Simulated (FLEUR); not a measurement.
# TaRu (Pm-3m) in FLEUR: notebook

The runs below take TaRu through single point, with PBEsol.

All numbers are computed with FLEUR MaX-R8.1 (later development tree); they aren't measurements. Logs are shortened: lines on timing, memory, paths and dates and some standing lists are left out, and cuts for length are marked.

**1. The structure**

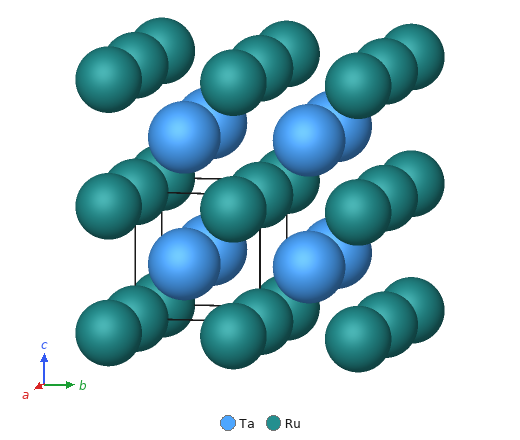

The structure, seen slightly off an axis (tantalum blue, ruthenium teal).

**2. Single point, PBEsol**

File inp.xml:

```xml
<?xml version="1.0" encoding="UTF-8" standalone="no"?>
<fleurInput fleurInputVersion="0.39">
   <comment>
      TaRu                                                                                                
   </comment>
   <calculationSetup>
      <cutoffs Kmax="4.52" Gmax="14.0" GmaxXC="14.0" numbands="0"/>
      <scfLoop itmax="60" minDistance="0.00001" maxIterBroyd="15" imix="Anderson" alpha="0.05" precondParam="0.0" spinf="2.0" sdNocoIR="T"/>
      <coreElectrons ctail="T" frcor="F" kcrel="0" coretail_lmax="0"/>
      <xcFunctional name="PBEs" relativisticCorrections="F"/>
      <magnetism jspins="1"/>
      <soc l_soc="F" theta="0.0" phi="0.0" spav="F"/>
      <expertModes spex="0" secvar="F"/>
      <geometryOptimization l_f="F" forcealpha="1.0" forcemix="BFGS" epsdisp="0.00001" epsforce="0.00001"/>
      <ldaU l_linMix="F" mixParam="0.05" spinf="1.0"/>
   </calculationSetup>
   <cell>
      <bzIntegration valenceElectrons="43.0" mode="hist" fermiSmearingEnergy="0.00183747">
         <kPointListSelection listName="default-1"/>
         <!-- k-points included here -->
         <xi:include xmlns:xi="http://www.w3.org/2001/XInclude" href="kpts.xml"> </xi:include>
      </bzIntegration>
      <!-- symmetry operations included here -->
      <xi:include xmlns:xi="http://www.w3.org/2001/XInclude" href="sym.xml"> </xi:include>
      <bulkLattice scale="1.0">
         <bravaisMatrix>
            <row-1>    5.7049771034305055     0.0000000000000000     0.0000000000000000</row-1>
            <row-2>    0.0000000000000000     5.7049771034305055     0.0000000000000000</row-2>
            <row-3>    0.0000000000000000     0.0000000000000000     5.7049771034305055</row-3>
         </bravaisMatrix>
      </bulkLattice>
   </cell>
   <atomSpecies>
      <species name="Tantalum (Ta)" element="Ta" atomicNumber="73">
         <mtSphere radius="2.27" gridPoints="773" logIncrement="0.017"/>
         <atomicCutoffs lmax="9" lnonsphr="9"/>
         <electronConfig flipSpins="F">
            <coreConfig>(1s1/2) (2s1/2) (2p1/2) (2p3/2) (3s1/2) (3p1/2) (3p3/2) (4s1/2) (3d3/2) (3d5/2) (4p1/2) (4p3/2) (4d3/2) (4d5/2)</coreConfig>
            <valenceConfig>(5s1/2) (5p1/2) (5p3/2) (6s1/2) (4f5/2) (4f7/2) (5d3/2) (5d5/2)</valenceConfig>
            <stateOccupation state="(5d3/2)" spinUp="0.600000" spinDown="0.600000"/>
            <stateOccupation state="(5d5/2)" spinUp="0.900000" spinDown="0.900000"/>
         </electronConfig>
         <energyParameters s="6" p="6" d="5" f="4"/>
         <lo type="SCLO" l="0" n="5" eDeriv="0"/>
         <lo type="SCLO" l="1" n="5" eDeriv="0"/>
         <lo type="SCLO" l="2" n="5" eDeriv="2"/>
         <lo type="SCLO" l="3" n="4" eDeriv="2"/>
      </species>
      <species name="Ruthenium (Ru)" element="Ru" atomicNumber="44">
         <mtSphere radius="2.17" gridPoints="737" logIncrement="0.017"/>
         <atomicCutoffs lmax="9" lnonsphr="9"/>
         <electronConfig flipSpins="F">
            <coreConfig>(1s1/2) (2s1/2) (2p1/2) (2p3/2) (3s1/2) (3p1/2) (3p3/2) (3d3/2) (3d5/2)</coreConfig>
            <valenceConfig>(4s1/2) (4p1/2) (4p3/2) (5s1/2) (4d3/2) (4d5/2)</valenceConfig>
            <stateOccupation state="(5s1/2)" spinUp="0.500000" spinDown="0.500000"/>
            <stateOccupation state="(4d3/2)" spinUp="1.400000" spinDown="1.400000"/>
            <stateOccupation state="(4d5/2)" spinUp="2.100000" spinDown="2.100000"/>
         </electronConfig>
         <energyParameters s="5" p="5" d="4" f="4"/>
         <lo type="SCLO" l="0" n="4" eDeriv="0"/>
         <lo type="SCLO" l="1" n="4" eDeriv="0"/>
         <lo type="SCLO" l="1" n="4" eDeriv="1"/>
         <lo type="SCLO" l="2" n="4" eDeriv="2"/>
         <lo type="SCLO" l="3" n="4" eDeriv="2"/>
      </species>
   </atomSpecies>
   <atomGroups>
      <atomGroup species="Tantalum (Ta)">
         <relPos label="                   1">1.000/2.000 1.000/2.000 1.000/2.000</relPos>
         <force calculate="T" relaxXYZ="TTT"/>
      </atomGroup>
      <atomGroup species="Ruthenium (Ru)">
         <relPos label="                   2">.0000000000 .0000000000 .0000000000</relPos>
         <force calculate="T" relaxXYZ="TTT"/>
      </atomGroup>
   </atomGroups>
   <output dos="F" band="F" slice="F">
      <checks vchk="F" cdinf="F"/>
      <bandDOS minEnergy="-.5*Htr" maxEnergy="0.5*Htr" sigma="0.015" storeEVData="T"/>
      <vacuumDOS vacdos="F" integ="F" star="F" nstars="0" locx1="0.0" locy1="0.0" locx2="0.0" locy2="0.0" nstm="0" tworkf="0.0"/>
      <unfoldingBand unfoldBand="F" supercellX="1" supercellY="1" supercellZ="1"/>
      <plotting iplot="0" polar="F">
         <plot TwoD="T" vec1="  1.0  0.0  0.0" vec2="  0.0  1.0  0.0" vec3="  0.0  0.0  1.0" zero="  0.0  0.0  0.0" file="plot"/>
      </plotting>
      <chargeDensitySlicing numkpt="0" minEigenval="0.0" maxEigenval="0.0" nnne="0" pallst="F"/>
      <specialOutput eonly="F"/>
      <moessbauerParams electricFieldGradient="T" isomerShift="T" coreHyperfine="T" valenceHyperfine="T"/>
      <magneticCircularDichroism mcd="F" energyLo="-10.0" energyUp="0.0"/>
   </output>
  <!-- We include the file relax.xml here to enable relaxations (see documentation) -->
  <xi:include xmlns:xi="http://www.w3.org/2001/XInclude" href="relax.xml"> <xi:fallback/> </xi:include>
</fleurInput>
```

File crystal.txt:

```
TaRu
&input cartesian=F /
3.0189438719  0.0000000000  0.0000000000
0.0000000000  3.0189438719  0.0000000000
0.0000000000  0.0000000000  3.0189438719
1.8897261246
1.0 1.0 1.0

2
73 0.5000000000  0.5000000000  0.5000000000
44 0.0000000000  0.0000000000  0.0000000000

&kpt div1=8 div2=8 div3=8 gamma=T /
```

Potentials or basis: all-electron, FLAPW.

Started as:

```
$ inpgen -f crystal.txt -profile fastHighL
$ # inp.xml edited to the form shown
$ fleur_MPI
```

What it wrote:

```text
Welcome to FLEUR        (www.flapw.de)
      MaX-Release 8.1          (www.max-centre.eu)

 ========== k-point set info ==========
 Selected k-point list: default-1
 k-point list type: mesh
 8 x 8 x 8
 Number of k points: 35

 ------------Calculation Setup---------------------------
 Number of MPI-tasks      :            1
 Number of PE/node        :            1
 Number of OMP-threads    :            1
 Most efficient MPI parallelization for:
           1           5           7          35
 Additional eigenvalue parallelization possible
 Number of basis functions:          374
 Approximate size of matrices (H+S) per k-point:         0.002 GB
 --------------------------------------------------------
 Iteration:     1   Distance:      22.85836246 me/bohr^3
 Iteration:     2   Distance:      18.20772540 me/bohr^3
 Iteration:     3   Distance:       9.60624136 me/bohr^3
 Iteration:     4   Distance:       9.27860677 me/bohr^3
 Iteration:     5   Distance:       5.96277949 me/bohr^3
 Iteration:     6   Distance:       1.90308982 me/bohr^3
 Iteration:     7   Distance:       1.38263201 me/bohr^3
 Iteration:     8   Distance:       0.46186316 me/bohr^3
 Iteration:     9   Distance:       0.32195903 me/bohr^3
 Iteration:    10   Distance:       0.03683701 me/bohr^3
 Iteration:    11   Distance:       0.04930578 me/bohr^3
 Iteration:    12   Distance:       0.00854576 me/bohr^3
 Iteration:    13   Distance:       0.01045440 me/bohr^3
 Iteration:    14   Distance:       0.00059111 me/bohr^3
 Iteration:    15   Distance:       0.00034696 me/bohr^3
 Iteration:    16   Distance:       0.00022761 me/bohr^3
 Iteration:    17   Distance:       0.00007192 me/bohr^3
 Iteration:    18   Distance:       0.00002855 me/bohr^3
 Iteration:    19   Distance:       0.00000547 me/bohr^3

 ********************************************************************
 Run finished successfully
 Stop message:
   all done
 ********************************************************************
```

Wall time 23 s (1 thread of Intel Xeon 6975P-C (Granite Rapids), shared host); peak memory 0.06 GiB.

Results:

| Quantity | Value |
| --- | --- |
| Free energy | -548338.2016 eV |
| Band gap on the k mesh | none (metal or under the smearing width) |
| Valence electrons inside the program's atomic spheres | Ta 24.29; Ru 13.78 (radii Ta 2.27, Ru 2.17 bohr) |

Levels at points of the mesh, in eV from the Fermi level:
| k point | band 19 | band 20 | band 21 | band 22 | band 23 | band 24 |
| --- | --- | --- | --- | --- | --- | --- |
| (0.00, 0.00, 0.00) | -2.93 | -2.93 | -2.93 | 1.10 | 1.10 | 4.92 |
| (0.00, 0.00, 0.50) | -3.17 | -2.85 | -2.85 | -1.71 | -0.20 | -0.20 |
| (0.00, 0.50, 0.50) | -5.04 | -0.42 | 0.15 | 0.95 | 0.95 | 1.88 |
| (0.50, 0.50, 0.50) | -3.54 | -3.54 | -3.54 | -0.31 | -0.31 | 5.13 |

Core levels (eV from the Fermi level):
```tsv
atom	levels
1 Ta	1s1/2 -67250.2, 2s1/2 -11543.2, 2p1/2 -11031.6, 2p3/2 -9762.0, 3s1/2 -2640.5, 3p1/2 -2413.3, 3p3/2 -2140.0, 4s1/2 -534.4, 3d3/2 -1756.3, 3d5/2 -1696.8, 4p1/2 -440.8, 4p3/2 -377.7, 4d3/2 -223.9, 4d5/2 -212.4
2 Ru	1s1/2 -21910.2, 2s1/2 -3147.5, 2p1/2 -2908.6, 2p3/2 -2777.8, 3s1/2 -551.7, 3p1/2 -459.1, 3p3/2 -436.9, 3d3/2 -272.7, 3d5/2 -268.4
```

**3. Single point, PBEsol**

This run uses another cell than the first one, of 12.95 Å³/atom, 0.941 times its volume.

inp.xml, as its differences from that of step 2:

```diff
@@ -26,5 +26,5 @@
          <bravaisMatrix>
-            <row-1>    5.7049771034305055     0.0000000000000000     0.0000000000000000</row-1>
-            <row-2>    0.0000000000000000     5.7049771034305055     0.0000000000000000</row-2>
-            <row-3>    0.0000000000000000     0.0000000000000000     5.7049771034305055</row-3>
+            <row-1>    5.5908468118102048     0.0000000000000000     0.0000000000000000</row-1>
+            <row-2>    0.0000000000000000     5.5908468118102048     0.0000000000000000</row-2>
+            <row-3>    0.0000000000000000     0.0000000000000000     5.5908468118102048</row-3>
          </bravaisMatrix>
@@ -34,3 +34,3 @@
       <species name="Tantalum (Ta)" element="Ta" atomicNumber="73">
-         <mtSphere radius="2.27" gridPoints="773" logIncrement="0.017"/>
+         <mtSphere radius="2.27" gridPoints="761" logIncrement="0.017"/>
          <atomicCutoffs lmax="9" lnonsphr="9"/>
@@ -49,3 +49,3 @@
       <species name="Ruthenium (Ru)" element="Ru" atomicNumber="44">
-         <mtSphere radius="2.17" gridPoints="737" logIncrement="0.017"/>
+         <mtSphere radius="2.17" gridPoints="725" logIncrement="0.017"/>
          <atomicCutoffs lmax="9" lnonsphr="9"/>
```

File crystal.txt:

```
TaRu
&input cartesian=F /
2.9585487225  0.0000000000  0.0000000000
0.0000000000  2.9585487225  0.0000000000
0.0000000000  0.0000000000  2.9585487225
1.8897261246
1.0 1.0 1.0

2
73 0.5000000000  0.5000000000  0.5000000000
44 0.0000000000  0.0000000000  0.0000000000

&kpt div1=8 div2=8 div3=8 gamma=T /
```

Potentials or basis: all-electron, FLAPW.

Started as:

```
$ inpgen -f crystal.txt -profile fastHighL
$ # inp.xml edited to the form shown
$ fleur_MPI
```

It took 22 s on 1 thread of Intel Xeon 6975P-C (Granite Rapids), shared host; peak memory 0.06 GiB.

It converged, with:

| Quantity | Value |
| --- | --- |
| Free energy | -548337.6410 eV |
| Band gap on the k mesh | none (metal or under the smearing width) |
| Valence electrons inside the program's atomic spheres | Ta 24.42; Ru 13.88 (radii Ta 2.27, Ru 2.17 bohr) |

Levels at points of the mesh, in eV from the Fermi level:
```tsv
k point	band 19	band 20	band 21	band 22	band 23	band 24
(0.00, 0.00, 0.00)	-3.18	-3.18	-3.18	1.14	1.14	5.30
(0.00, 0.00, 0.50)	-3.54	-3.05	-3.05	-1.85	-0.27	-0.27
(0.00, 0.50, 0.50)	-5.47	-0.43	0.20	1.22	1.22	1.99
(0.50, 0.50, 0.50)	-3.77	-3.77	-3.77	-0.31	-0.31	5.52
```

Core levels (eV from the Fermi level):
```
atom                                                                                                                                                                                                          levels
1 Ta  1s1/2 -67250.1, 2s1/2 -11543.1, 2p1/2 -11031.4, 2p3/2 -9761.8, 3s1/2 -2640.4, 3p1/2 -2413.1, 3p3/2 -2139.8, 4s1/2 -534.3, 3d3/2 -1756.2, 3d5/2 -1696.7, 4p1/2 -440.6, 4p3/2 -377.6, 4d3/2 -223.8, 4d5/2 -212.2
2 Ru                                                                               1s1/2 -21910.3, 2s1/2 -3147.5, 2p1/2 -2908.6, 2p3/2 -2777.8, 3s1/2 -551.8, 3p1/2 -459.1, 3p3/2 -436.9, 3d3/2 -272.8, 3d5/2 -268.5
```

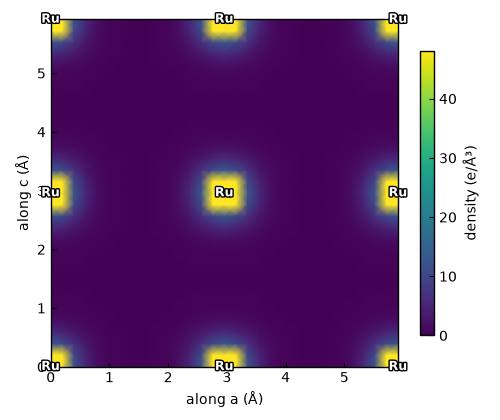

Electron density as the program wrote it (all-electron density) in the ac plane at y = 0.000 (fractional), which holds Ru.
